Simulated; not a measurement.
Field-gradient calculation of LiF

LiF (Fm-3m, 2 atoms in the cell), computed with DFT, PBE, PAW with the program's default frozen-core files, scalar-relativistic, no spin polarisation.

The structure derives from an entry of the Crystallography Open Database. It belongs to a series of runs on one base structure; here: volume scaled by 1.01, PAW files.

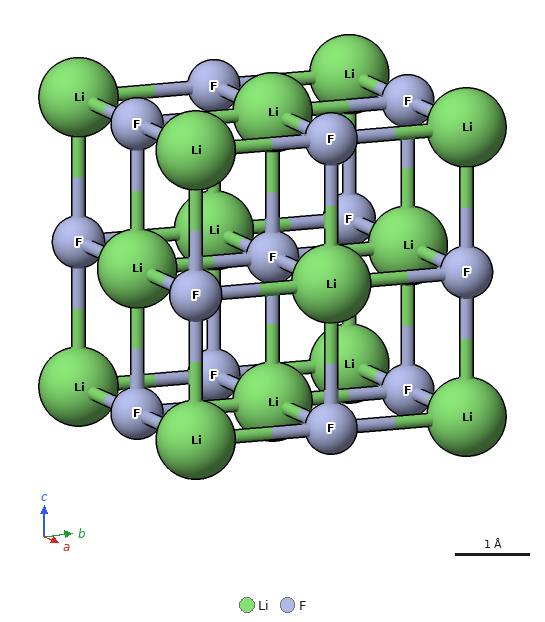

Fig. 1: The structure (ball-and-stick view of the cell 4 times as large as that of the calculation, set on its symmetry axes, seen slightly off an axis). Near neighbours in the crystal (not all of them lie inside the picture): Li has 6 F at 2.02 Å; F has 6 Li at 2.02 Å.

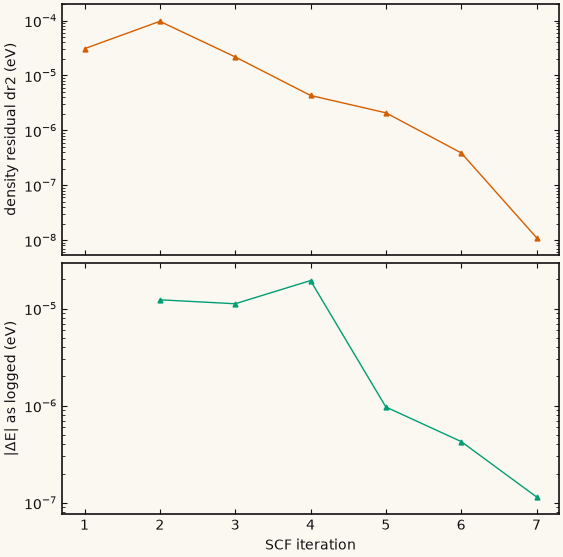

Fig. 2: Convergence of the self-consistent field: density residual dr2 and size of the energy change against the SCF iteration. The residual comes down, with one marked jump up, by a factor of about 3, at step 2.

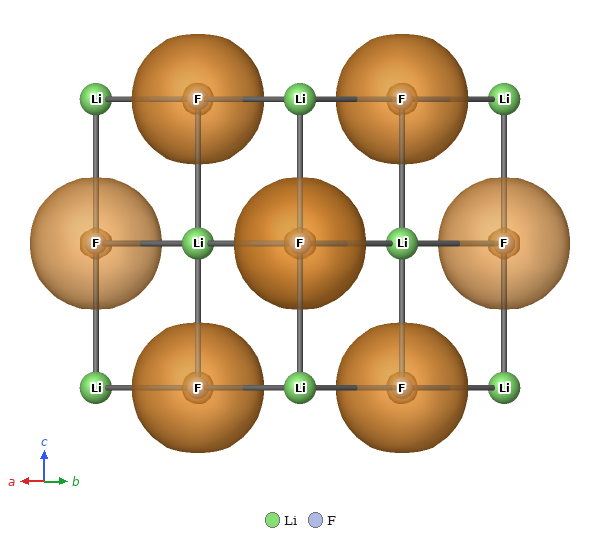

Fig. 3: Isosurface of the electron localisation function at 0.6 (orange), seen along [110]. Only the valence region is drawn (cores and ρ < 0.01 e/Å³ removed). Sticks mark near contacts. The outline is the cell set on symmetry axes. Profiles from the grid: Li–F (2.02 Å): the ELF is about 0.40 at the midpoint. In a PAW calculation such maps are meaningful between the atoms, not at the nuclei.

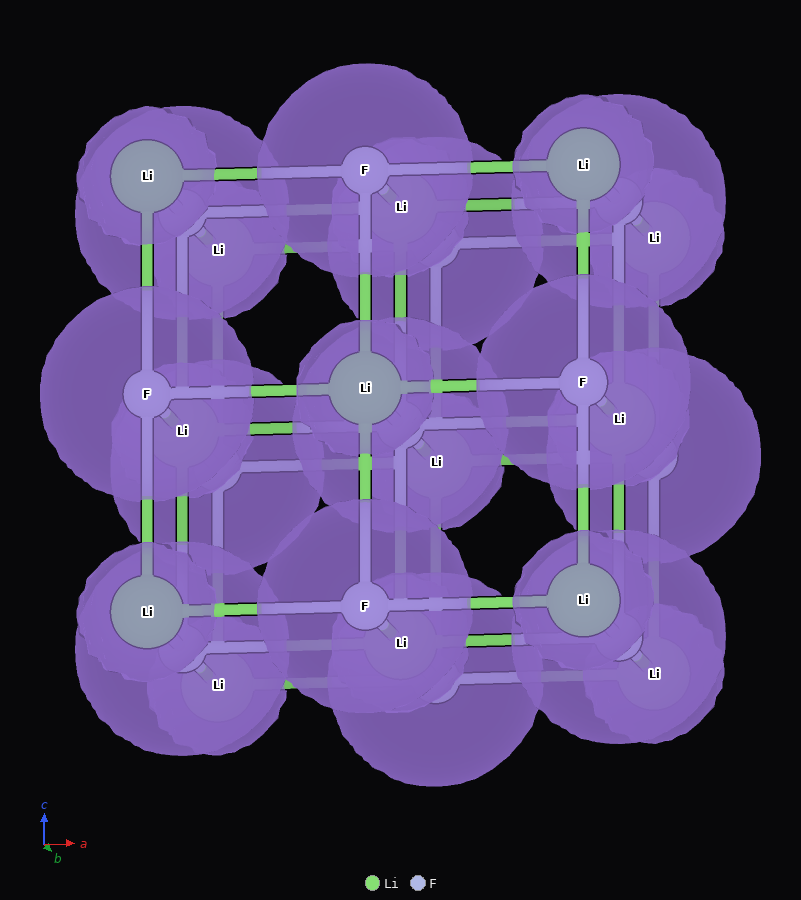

Fig. 4: Isosurface of the valence charge density (pseudo) at 0.3 e/Å³ (purple), seen at an oblique angle. Sticks mark near contacts. The outline is the cell set on symmetry axes. At this value the density breaks into separate islands; it holds about 85 % of the electrons treated as valence (semicore included). It is pinched off along the Li–F (2.02 Å) contacts. On the grid the lowest density along these lines, outside the cores, is 0.2 e/Å³ (Li–F, 2.02 Å).

The input that produced these results follows, with the program's output.

The input
```yaml
crystal:
  lattice:
    - [0.0, 2.020691079, 2.020691079]
    - [2.020691079, 0.0, 2.020691079]
    - [2.020691079, 2.020691079, 0.0]
  atoms:
    - { symbol: Li, position: [0.0, 0.0, 0.0] }
    - { symbol: F, position: [0.5, 0.5, 0.5] }
kpoints:
  mp_grid: { grid: [10, 10, 10] }
scf:
  occupations: { method: fermi_dirac, width: 0.03 }
hamiltonian:
  xc: pbe
  pseudopotentials: { kind: paw }
output:
  forces: true
  stress: true
  eigenvalues: true
  efg: { contact_densities: true }
  write_density: true
  write_potential: true
  elf: true
  volumetric_format: npy
```

Command:
```bash
dft run input.yaml --threads 1 --pin off --max-ram 3072MiB --backend cpu --events-out ev --progress --plain --runs-dir out
```

Log
```
Engine: dft, x86_64-unknown-linux-gnu
Pseudopotentials: kind: paw
Pseudopotential: Li, paw, valence charge 3, recommended cutoff 420 eV (normal), Li.paw
Pseudopotential: F, paw, valence charge 7, recommended cutoff 420 eV (normal), F.paw
Functional definition: PBE
  parameter kappa = 0.804
  parameter beta = 0.06672455060314922
  exchange = pbe_x(kappa = kappa, mu = beta*pi^2/3)
  correlation = pbe_c(beta = beta)
Crystal: 2 atoms, lattice volume = 16.502 Å³
Basis set: ecut = 420 eV, 331 PW (Γ), exchange–correlation on 40×40×40 points (8 copies of the dense FFT grid, shifted against one another)
Bands: 9, of which v1, the nominal top of the filled ones, is band 5 counted from 1 (4 counted from 0)
Symmetry: 48 space group operations
Space group: Fm-3m (ITA 225), of the structure as read, at distance tolerance 2.5e-5 Å
k-points: 47 of 1000
Non-local potential: Li, projectors of the file, l = 0: 3, l = 1: 2, l = 2: 1
Non-local potential: F, projectors of the file, l = 0: 2, l = 1: 2, l = 2: 1
PAW form: soft (Blöchl's): semilocal exchange-correlation on the pseudo side does not see the compensation charge
PAW one-centre angular grid: Li, 110 points (default); XC on 64 Gauss nodes
PAW one-centre angular grid: F, 110 points (default); XC on 64 Gauss nodes
Initial density: superposition of atomic densities (neutral atoms: chi_scale 0, normalization atom), corrected by the library's trained network
Initial wavefunctions: pseudopotential atomic-orbital guess
Functional: x = pbe(κ = 0.804, μ = 0.2195149727645171), c = pbe(β = 0.06672455060314922)
SCF iter   1: F=—  HF=-1016.169346 eV  |F-HF|=—  |Δ(HF+E_count)|=         —  Δρ=6.94e-4  dr2=3.08e-5  ethr=1.77e-3  ⟨swp⟩=5.6  Hψ=2630  notcnv=0
preconditioner: auto → none  [insulator: Δε(μ)=8.991 eV  Ē_g=22.574 eV  σ=0.030 eV  W_gap=1.00  n_scr=0 (ndim 8)  ℏωp=25.9 eV  f_vac=0.000  D(μ)=0.00/eV (n_scr^D=0)  ε∞_Penn≈2.3]
SCF iter   2: F=—  HF=-1016.169358 eV  |F-HF|=—  |Δ(HF+E_count)|=   1.23e-5  Δρ=9.86e-4  dr2=9.70e-5  ethr=3.08e-7  ⟨swp⟩=2.0  Hψ=975  notcnv=0
SCF iter   3: F=—  HF=-1016.169347 eV  |F-HF|=—  |Δ(HF+E_count)|=   1.12e-5  Δρ=4.74e-4  dr2=2.18e-5  ethr=3.08e-7  ⟨swp⟩=2.4  Hψ=578  notcnv=0
SCF iter   4: F=—  HF=-1016.169366 eV  |F-HF|=—  |Δ(HF+E_count)|=   1.94e-5  Δρ=2.10e-4  dr2=4.32e-6  ethr=2.18e-7  ⟨swp⟩=2.0  Hψ=598  notcnv=0
SCF iter   5: F=—  HF=-1016.169367 eV  |F-HF|=—  |Δ(HF+E_count)|=   9.69e-7  Δρ=1.39e-4  dr2=2.09e-6  ethr=4.32e-8  ⟨swp⟩=1.0  Hψ=423  notcnv=0
SCF iter   6: F=—  HF=-1016.169367 eV  |F-HF|=—  |Δ(HF+E_count)|=   4.27e-7  Δρ=5.94e-5  dr2=3.89e-7  ethr=2.09e-8  ⟨swp⟩=1.5  Hψ=487  notcnv=0
SCF iter   7: F=-1016.169367 eV  HF=-1016.169367 eV  |F-HF|=9.53e-9  |Δ(HF+E_count)|=   1.15e-7  Δρ=9.98e-6  dr2=1.11e-8  ethr=1.00e-9  ⟨swp⟩=4.3  Hψ=1915  notcnv=0
SCF 1 converged in 7 iterations: F = -1016.169367 eV  dr2 = 1.11e-8
  greatest PAW one-centre occupation: 1.000 electrons in one spin orbital (limit 2), on the Li atom at site 0 (counted from 0), in its partial waves of l = 0
SCF converged after 7 iterations
Free energy (F): -1016.169367 eV
Harris-Foulkes:  -1016.169367 eV  (|F-HF|=9.53e-9)
Internal energy: -1016.169367 eV  (E = F + TS)
E sigma→0 (E₀):  -1016.169367 eV
Fermi energy:    5.469728 eV
--- Per-component energies (eV) ---
  E_band       = -118.410442
  E_kinetic    = 230.486785
  E_local      = -643.832520  (includes V_loc(G=0)·N_el)
  E_nonlocal   = 40.360427
  E_hartree    = 225.692228
  E_xc         = -91.800811
  E_vxc        = -117.754153  (∫ρ·V_xc dr)
  E_paw        = -221.792816  (= ΣΔE_a)
  E_vpaw       = -79.054741  (= ΣTr[D̂ρ^β])
  E_aug_tail   = 0.002213  (compensation charges beyond the density's cutoff)
  E_ewald      = -555.284872
  E_smearing   = -0.000000  (= −TS)
  E_closure    = 0.000000  (closes the sum)
  Σ components = -1016.169367   (vs F -1016.169367, Δ=0.00e0)
--- Forces (eV/Å), atoms counted from 1 ---
  atom   1  Li    -0.00000000     0.00000000    -0.00000000
  atom   2  F      0.00000000     0.00000000     0.00000000
  max |Σ_I F_I| component: 2.60e-29 eV/Å
--- Stress (GPa, compression-positive) ---
        1.380313      -0.000000       0.000000
       -0.000000       1.380313      -0.000000
       -0.000000       0.000000       1.380313
  P = ⅓ Tr σ = 1.3803 GPa (13.803 kbar)
--- PAW observables at the nuclei: V_zz in 10²¹ V/m², potentials from the cell's mean, atoms counted from 1 ---
  atom   1  Li V_zz =    +0.000000   η = 0.0000   by run symmetry: forbidden
            electrostatic potential = -166.809808 V   contact ρ = 94.470019 e/Å³
  atom   2  F  V_zz =    -0.000000   η = 0.0000   by run symmetry: forbidden
            electrostatic potential = -735.082329 V   contact ρ = 3125.784342 e/Å³
--- Band table (eV; the first three rows and the last of 47) ---
  k-point 0: bands = ["-39.9931", "-19.0223", "0.9182", "0.9182", "0.9182", "9.9194", "24.7421", "24.7421", "24.7421"]
  k-point 1: bands = ["-39.9878", "-18.9843", "0.6338", "0.8958", "0.8958", "10.2128", "22.1159", "23.5205", "23.5205"]
  k-point 2: bands = ["-39.9739", "-18.8825", "-0.0476", "0.8385", "0.8385", "10.8704", "19.6592", "22.0450", "22.0450"]
  k-point 46: bands = ["-39.9220", "-18.3644", "-1.4178", "-0.8120", "0.1146", "15.7764", "16.1098", "18.2690", "20.1321"]
```

File rho_z.tsv
```
# z_ang	rho[e/angstrom^3]
# format = dft-planar-average/11
# lattice	0.000000000	2.020691079	2.020691079
# lattice	2.020691079	0.000000000	2.020691079
# lattice	2.020691079	2.020691079	0.000000000
# sites	2
# site	3	0.000000000	0.000000000	0.000000000
# site	9	2.020691079	2.020691079	2.020691079
0.000000	5.495185e-1
0.142884	5.014361e-1
0.285769	3.898913e-1
0.428653	2.880167e-1
0.571538	2.576576e-1
0.714422	3.223177e-1
0.857307	4.812474e-1
1.000191	7.187938e-1
1.143075	9.859892e-1
1.285960	1.199419e0
1.428844	1.280877e0
1.571729	1.199419e0
1.714613	9.859892e-1
1.857498	7.187938e-1
2.000382	4.812474e-1
2.143267	3.223177e-1
2.286151	2.576576e-1
2.429035	2.880167e-1
2.571920	3.898913e-1
2.714804	5.014361e-1
```

File v_z.tsv
```
# z_ang	v_es[eV]	v_tot[eV]
# format = dft-planar-average/11
# xc	pbe
# density_cutoff_ev	1680
# datasets	Li=:simpson_from_first_knot:soft	F=:simpson_from_first_knot:soft
# lattice	0.000000000	2.020691079	2.020691079
# lattice	2.020691079	0.000000000	2.020691079
# lattice	2.020691079	2.020691079	0.000000000
# sites	2
# site	3	0.000000000	0.000000000	0.000000000
# site	9	2.020691079	2.020691079	2.020691079
0.000000	8.521602e-1	-6.815034e0
0.142884	1.115368e0	-6.585404e0
0.285769	1.788086e0	-6.054787e0
0.428653	2.786263e0	-5.325243e0
0.571538	3.636508e0	-4.881040e0
0.714422	3.507953e0	-5.609872e0
0.857307	2.642327e0	-7.207419e0
1.000191	1.476639e0	-9.106674e0
1.143075	3.697735e-1	-1.084671e1
1.285960	-3.027596e-1	-1.191761e1
1.428844	-5.132799e-1	-1.224931e1
1.571729	-3.027596e-1	-1.191761e1
1.714613	3.697735e-1	-1.084671e1
1.857498	1.476639e0	-9.106674e0
2.000382	2.642327e0	-7.207419e0
2.143267	3.507953e0	-5.609872e0
2.286151	3.636508e0	-4.881040e0
2.429035	2.786263e0	-5.325243e0
2.571920	1.788086e0	-6.054787e0
2.714804	1.115368e0	-6.585404e0
```

Summary

| quantity | value |
| --- | --- |
| outcome | converged |
| space group (tolerance 0.01 Å) | Fm-3m (225) |
| electrons treated | 10 |
| free energy | −1016.1694 eV |
| Fermi energy | 5.470 eV |
| gap on the k-point mesh | 9.00 eV |
| pressure | 1.38 GPa |
| field gradient V_zz (10²¹ V/m²) | zero at all sites |
| largest force (length of the vector) | under 0.001 eV/Å |
| hardware | 1 thread of Intel Xeon (Sapphire Rapids), 64 GiB of memory available, shared host |
| wall time | 1.4 s |
| peak memory | 0.35 GiB |
